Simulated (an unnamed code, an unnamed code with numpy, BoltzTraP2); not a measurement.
# InP: |S| of holes against n = N_ionised, fitted and tested on a withheld row

The database entry behind the starting cell differs from later determinations by our own check (0.1 to 0.3 % short, probably kX units), so it need not match the best structure at ambient conditions.

System: InP, 1 In and 1 P in the cell, space group F-43m. Cell as run: a = 4.144, b = 4.144, c = 4.144 Å, angles 60.0, 60.0, 60.0°, 2 atoms. From the study “InP: polar coupling, polarons and model mobilities”.

Method: DFT PBEsol, scalar-relativistic, plane waves, PAW (unnamed code). Settings shared by all rows: cutoff 420 eV. The relaxation-time mobilities include in-scattering, computed again from the inputs after a first pass without it. The continuum model cannot tell whether a carrier traps itself on a few atoms, as holes do in many halides and oxides. Two models stand side by side: the polaron model dresses the carrier and counts polar modes alone, while the relaxation-time model keeps the bare mass and adds acoustic and impurity scattering, so their mobilities need not agree. Hellwarth's formula also reads low where kT is well under the phonon energy, by about 3kT/2ħω. These are closed-form models on parabolic, isotropic bands, good for trends.

Parabolic valleys; elastic rates added, polar scattering with in-scattering (Rode's ladder).

Results; the value marked ? is withheld:

```
n = N_ionised (cm⁻³)  |S| of holes (μV/K)
            1.000e15                 1084
            1.000e16                  887
            1.000e17                  695
            1.000e18                    ?
            1.000e19                  338
            1.000e20                  156
```

Q: Choose a law, fit it, and give the withheld |S| of holes (n = N_ionised = 1.000e18 cm⁻³).

**Law.** For a non-degenerate semiconductor the Seebeck coefficient moves by (k/e) ln 10 = 198 μV/K for each decade of carriers, a straight line in log10 n. Only rows with |S| over 200 μV/K (a picked bound, near the onset of degeneracy) and past any maximum of |S| are used. In symbols, S = c0 + c1 log10 n, with |S| of holes in μV/K.

**Fit.** Least squares on 4 rows: the means are 16.75 for log10 n and 751 for the value; the sums about the means are Sxx = 8.75 and Sxy = -1628. So c1 = Sxy/Sxx = -186.06 and c0 = 751 − c1 × 16.75 = 3867.46.

```
n = N_ionised (cm⁻³)  log10 n  computed     fit  computed − fit
            1.000e15       15      1084  1076.6             7.4
            1.000e16       16       887   890.5            -3.5
            1.000e17       17       695   704.4            -9.4
            1.000e19       19       338   332.3             5.7
```

The slope is -186 μV/K a decade, 94 % of the non-degenerate 198.

**Prediction.** At n = N_ionised = 1.000e18 cm⁻³, log10 n = 18, so the law predicts 518.4 μV/K. The computed value is 515 μV/K, 3.4 below the prediction (0.7 % of it). The row lies between fitted rows, so this is an interpolation. The miss is smaller than the rms residual of the fit, 6.9.

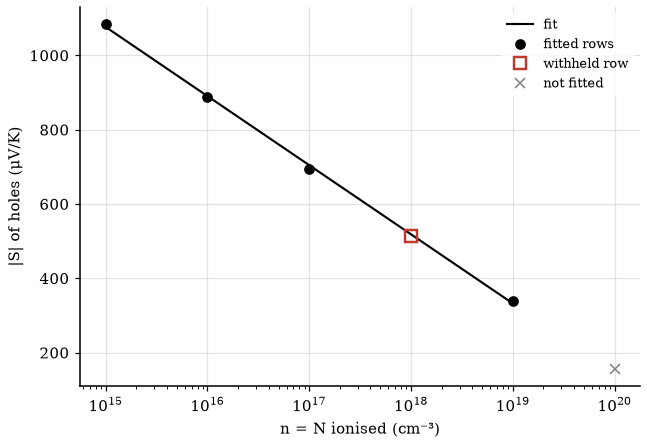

The rows, the fitted law and the withheld row.

Measured cost of this study's runs, whether or not they are used above (PBEsol, InP, 2 atoms), all on 4 threads of Arm Neoverse V2, shared host:

| program | run | k-mesh | cutoff | dense mesh | runs | wall time |
| --- | --- | --- | --- | --- | --- | --- |
| unnamed code | SCF | 6×6×6 | 420 eV | – | 1 | 0.47 s |
| unnamed code | SCF | 8×8×8 | 420 eV | – | 1 | 0.81 s |
| unnamed code | SCF, dense-mesh levels and bands, from a saved state | 8×8×8 | 420 eV | 20×20×20 | 1 | 3.8 s |
| unnamed code | SCF and states at listed k-points, from a saved state | 8×8×8 | 420 eV | – | 1 | 2.4 s |
| BoltzTraP2 | BoltzTraP2 interpolation and integration | – | – | 20×20×20 | 1 | 5.5 s |
| unnamed code | SCF and states at listed k-points | 6×6×6 | 420 eV | – | 4 | 0.69 to 1.1 s each |
| unnamed code | relaxation of atoms and states at listed k-points | 6×6×6 | 420 eV | – | 2 | 2.1 to 2.7 s each |
| unnamed code | DFPT phonons | 8×8×8 | 420 eV | – | 1 | 14 s |

[Launcher and loader lines and one remark on files are left out of these logs.]

[Logs are printed without paths, hosts, clocks, repeated set-up lines and the standing remarks that a program may print on its own settings, such as how far it seeks lower states.]

[Hosts, paths, dates, database ids (printed as entryN), source tags and the programs' standing remarks are cut or masked in the printed files.]
